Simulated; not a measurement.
# C₂H₈GeS: single points with varied inputs, part 2 of 2

Gaussian basis; the settings change from run to run. Earlier steps stand in the parts before.

## 9. r2SCAN/def2-SVP

Options: atoms shaken by 0.03 Å, the search for lower states set to off.

File in.yaml:

```yaml
crystal:
  periodic: [false, false, false]
  atoms:
    - {symbol: C, position_ang: [0.431630, 2.062320, 0.251932]}
    - {symbol: S, position_ang: [-0.760335, 1.309409, -0.938398]}
    - {symbol: Ge, position_ang: [-1.081299, -0.686573, -0.090037]}
    - {symbol: C, position_ang: [0.608532, -1.688419, -0.255501]}
    - {symbol: H, position_ang: [0.570171, 3.108692, 0.009548]}
    - {symbol: H, position_ang: [-0.048116, 2.025619, 1.257501]}
    - {symbol: H, position_ang: [1.390269, 1.433027, 0.279119]}
    - {symbol: H, position_ang: [-2.173844, -1.286578, -1.045506]}
    - {symbol: H, position_ang: [-1.551014, -0.552599, 1.310136]}
    - {symbol: H, position_ang: [0.410004, -2.719458, 0.164049]}
    - {symbol: H, position_ang: [0.882590, -1.756449, -1.215779]}
    - {symbol: H, position_ang: [1.356571, -1.230900, 0.362017]}
basis:
  gaussian: {orbitals: def2-SVP}
hamiltonian: {xc: {name: r2SCAN}}
scf: {lower_state_search: off}
output: {forces: true}
```

Run with:

```console
$ dft run in.yaml --threads 4 --pin off --events-out ev --progress --plain --max-ram 10444MiB
```

Log:

```text
Functional definition: r2SCAN
  name "r2SCAN"
  cite "Furness, Kaplan, Ning, Perdew & Sun, J. Phys. Chem. Lett. 11, 8208 (2020) doi:10.1021/acs.jpclett.0c02405"
  cite "Furness, Kaplan, Ning, Perdew & Sun, J. Phys. Chem. Lett. 11, 9248 (2020) doi:10.1021/acs.jpclett.0c03077"
  parent r2scan
  parameter k0 = 0.174
  parameter k1 = 0.065
  parameter a1 = 4.9479
  exchange = r2scan_x(k0 = k0, k1 = k1, a1 = a1)
  correlation = r2scan_c
these checks for a lower state are left out or cut short: stability, starts, cluster_reference, orbital_swaps, neighbouring_geometries, increment
1336 factors; their error is unknown
mean field evaluation 1: about -69535.1167 eV, gradient 6.2e1 eV
mean field evaluation 2: about -69525.3189 eV, gradient 8.2e1 eV
mean field evaluation 4: about -69544.0793 eV, gradient 2.9e0 eV
mean field evaluation 8: about -69544.1052 eV, gradient 5.9e-2 eV
mean field evaluation 16: about -69544.0342 eV, gradient 1.1e-4 eV
mean field -69544.03420192 eV, -2555.6961182810 hartree, gradient 1.0e-5 eV, S^2 0.000000; 0 other end points of the search recorded, 0 dependent functions left out
the calculation of the forces begins
reference -69544.03421229 eV, -2555.6961186622 hartree; 34, 34 occupied and 84, 84 virtual orbitals, 1336 factors
Total energy: -69544.03421229 eV, -2555.6961186622 hartree
Atom 0 at     0.431630     2.062320     0.251932 Å, force     0.087517    -1.947406     0.866556 eV/Å
Atom 1 at    -0.760335     1.309409    -0.938398 Å, force     0.073651     0.954949    -0.434331 eV/Å
Atom 2 at    -1.081299    -0.686573    -0.090037 Å, force     0.363011    -0.571544    -1.429842 eV/Å
Atom 3 at     0.608532    -1.688419    -0.255501 Å, force    -2.621653    -1.041259     4.427672 eV/Å
Atom 4 at     0.570171     3.108692     0.009548 Å, force     0.333401     0.369350    -0.400562 eV/Å
Atom 5 at    -0.048116     2.025619     1.257501 Å, force     0.377425     0.047671    -0.267951 eV/Å
Atom 6 at     1.390269     1.433027     0.279119 Å, force    -0.957416     1.154857    -0.066292 eV/Å
Atom 7 at    -2.173844    -1.286578    -1.045506 Å, force     0.335970     0.158642     0.430262 eV/Å
Atom 8 at    -1.551014    -0.552599     1.310136 Å, force    -0.328513    -0.047911     1.036536 eV/Å
Atom 9 at     0.410004    -2.719458     0.164049 Å, force     0.306953     0.721911    -0.396558 eV/Å
Atom 10 at     0.882590    -1.756449    -1.215779 Å, force     1.266119    -0.220662    -4.183944 eV/Å
Atom 11 at     1.356571    -1.230900     0.362017 Å, force     0.763534     0.421402     0.418456 eV/Å
Dipole moment:     0.250435    -0.167189     0.316295 e Å
Checks for a lower state left out: stability, starts, cluster_reference, orbital_swaps, neighbouring_geometries, increment
```

Wall time 0.75 s (4 threads of AMD EPYC 9R45, shared host).

Largest force 5.250 eV/Å, dipole 2.10 D.

## 10. CAM-B3LYP/cc-pVTZ

Options: a grid of angular degree 47, D3(BJ) with three-body dispersion.

File in.yaml:

```yaml
crystal:
  periodic: [false, false, false]
  atoms:
    - {symbol: C, position_ang: [0.404158, 2.019475, 0.261878]}
    - {symbol: S, position_ang: [-0.755003, 1.368297, -0.971437]}
    - {symbol: Ge, position_ang: [-1.062565, -0.668569, -0.146857]}
    - {symbol: C, position_ang: [0.582889, -1.715349, -0.219142]}
    - {symbol: H, position_ang: [0.598587, 3.058032, -0.005994]}
    - {symbol: H, position_ang: [-0.027715, 1.992676, 1.263081]}
    - {symbol: H, position_ang: [1.349436, 1.476509, 0.251643]}
    - {symbol: H, position_ang: [-2.165334, -1.295653, -1.015522]}
    - {symbol: H, position_ang: [-1.543136, -0.538092, 1.314331]}
    - {symbol: H, position_ang: [0.406101, -2.718145, 0.174290]}
    - {symbol: H, position_ang: [0.926972, -1.792417, -1.250703]}
    - {symbol: H, position_ang: [1.362610, -1.241864, 0.378633]}
basis:
  gaussian: {orbitals: cc-pVTZ, final_grid: {core_spheres: 20, valence_spheres: 16, degree: 47}}
hamiltonian: {xc: {name: CAM-B3LYP}, dispersion: d3bjatm}
```

Same command.

Log:

```text
Functional definition: CAM-B3LYP
  name "CAM-B3LYP"
  cite "Yanai, Tew & Handy, Chem. Phys. Lett. 393, 51 (2004) doi:10.1016/j.cplett.2004.06.011"
  cite "Iikura, Tsuneda, Yanai & Hirao, J. Chem. Phys. 115, 3540 (2001) doi:10.1063/1.1383587"
  cite "Becke, Phys. Rev. A 38, 3098 (1988) doi:10.1103/PhysRevA.38.3098"
  cite "Lee, Yang & Parr, Phys. Rev. B 37, 785 (1988) doi:10.1103/PhysRevB.37.785"
  cite "Vosko, Wilk & Nusair, Can. J. Phys. 58, 1200 (1980) doi:10.1139/p80-159"
  parameter alpha = 0.19
  parameter beta = 0.46
  parameter omega = 0.33/bohr
  parameter ac = 0.81
  # Exact exchange under (alpha + beta erf(omega r))/r, Becke's under what is left of 1/r.
  exchange = (1 - alpha - beta)*b88_x + beta*b88_x_sr(omega) + alpha*exact_x + beta*exact_x_lr(omega)
  correlation = (1 - ac)*vwn5_c + ac*lyp_c
1499 factors; their error is unknown
373 factors; integrals over basis functions are off by at most 8.3e-6 eV
mean field evaluation 1: about -69557.3531 eV, gradient 5.3e1 eV
mean field evaluation 2: about -69557.5669 eV, gradient 5.0e1 eV
mean field evaluation 4: about -69563.2751 eV, gradient 1.2e0 eV
mean field evaluation 8: about -69563.4267 eV, gradient 4.0e-1 eV
mean field evaluation 16: about -69563.4268 eV, gradient 4.1e-5 eV
mean field -69563.42684015 eV, -2556.4087845911 hartree, gradient 4.1e-5 eV, S^2 0.000000; 0 other end points of the search recorded, 0 dependent functions left out
reference -69563.42698325 eV, -2556.4087898500 hartree; 34, 34 occupied and 215, 215 virtual orbitals, 1499 factors
Total energy: -69563.65525499 eV, -2556.4171786819 hartree
```

Run time: 2.2 s. Hardware: 4 threads of AMD EPYC 9R45, shared host; peak memory 0.71 GiB.

## 11. The runs in one table

| level | charge | multiplicity | geometry | functions | energy (eV) | time |
| --- | --- | --- | --- | --- | --- | --- |
| B97/pcseg-2 | 0 | 1 | relaxed | 249 | -69556.686 | 3.1 s |
| BCCD(T)/def2-mTZVPP | 0 | 1 | relaxed | 141 | -69497.178 | 3.7 s |
| B2PLYP/x2c-TZVPPall | 0 | 1 | relaxed | 264 | -70167.599 | 25 s |
| B97M-V/x2c-TZVPPall | 0 | 1 | relaxed, point charge | 264 | -70167.878 | 3.6 s |
| B3LYP5/def2-mTZVP | 0 | 3 | scaled | 120 | -69543.389 | 2.9 s |
| RPA/cc-pVTZ | 0 | 1 | relaxed | 249 | -69506.306 | 9.5 s |
| B97/STO-3G | 0 | 1 | shaken | 45 | -68757.485 | 0.75 s |
| r2SCAN/def2-SVP | 0 | 1 | shaken | 118 | -69544.034 | 0.75 s |
| CAM-B3LYP/cc-pVTZ | 0 | 1 | relaxed | 249 | -69563.655 | 2.2 s |

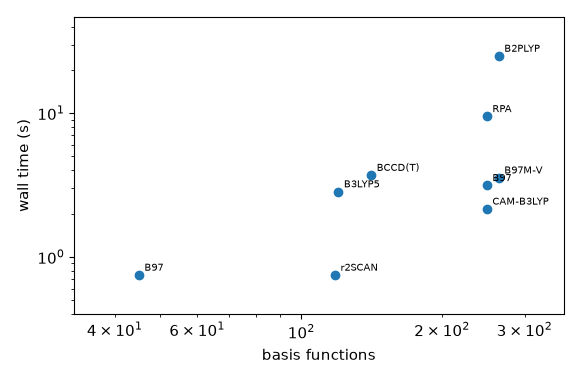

Wall time against the number of basis functions (shared host).

## 12. Outcome

The summary covers parts 1 to 2.

```
                                         quantity                      value
                                             runs                          9
                                         quickest         B97/STO-3G, 0.75 s
                                          slowest  B2PLYP/x2c-TZVPPall, 25 s
spread of total energies, same state and geometry                   670.4 eV
                  dipole, same state and geometry             1.82 to 1.93 D
```

In words: Run time spans a factor of 33, from B97/STO-3G to B2PLYP/x2c-TZVPPall. The jobs differ in tasks and options as well as level. The totals spread over 670 eV; they can't be compared across methods or bases. Some of these runs are scalar-relativistic and others not, which shifts the totals of all-electron atoms past neon by several eV an atom and more; core potentials, where a basis has them, take the core out of the total altogether. At the PBE0-D4/def2-TZVP geometry and in the same state, the sound runs without point charges leave forces up to 0.44 eV/Å (B97/pcseg-2), against 6.2 eV/Å where the atoms were moved.
